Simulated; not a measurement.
# HfS₂: density of states by element and shell

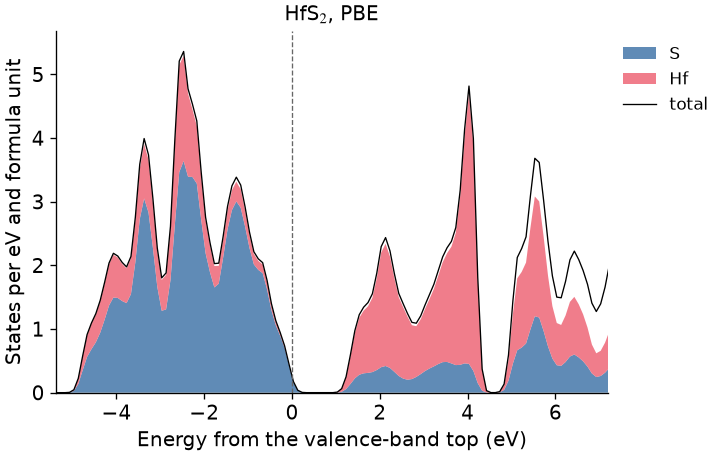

HfS₂ in the trigonal space group P3̄m1, a = 3.640 Å and c = 6.056 Å. Computed with PBE (a plane-wave cutoff of 420 eV and 12 × 12 × 6 k-points); the density of states was taken on 12 × 12 × 8 k-points. The curves are smoothed (Gaussian, σ = 0.1 eV). Zero is the top of the valence band. Much of the empty weight without a curve is what the projection leaves unassigned; the run counts them as Hf 6p, though other empty shells have a part in them.

At the top of the valence band, within 1 eV of its edge, the states are nearly all S 3p (91 %). A gap of 1.2 eV follows; the lowest empty states (up to 1.5 eV above the edge) are mainly Hf 5d (75 %) with S 3p (18 %). The tallest filled peak in the plot stands near −2.5 eV and is mainly S 3p (69 %) with Hf 5d (27 %). The upper valence band spans 4.8 eV and holds 12 electrons per formula unit.

PBE as a rule gives too small a gap. The run has no spin–orbit coupling, which matters for Hf.

The run (SCF and DOS, PBE, HfS2, 3 atoms, k-mesh 12×12×6, cutoff 420 eV, dense mesh 12×12×8) took 3 s on 8 threads of Arm Neoverse V2, shared host.
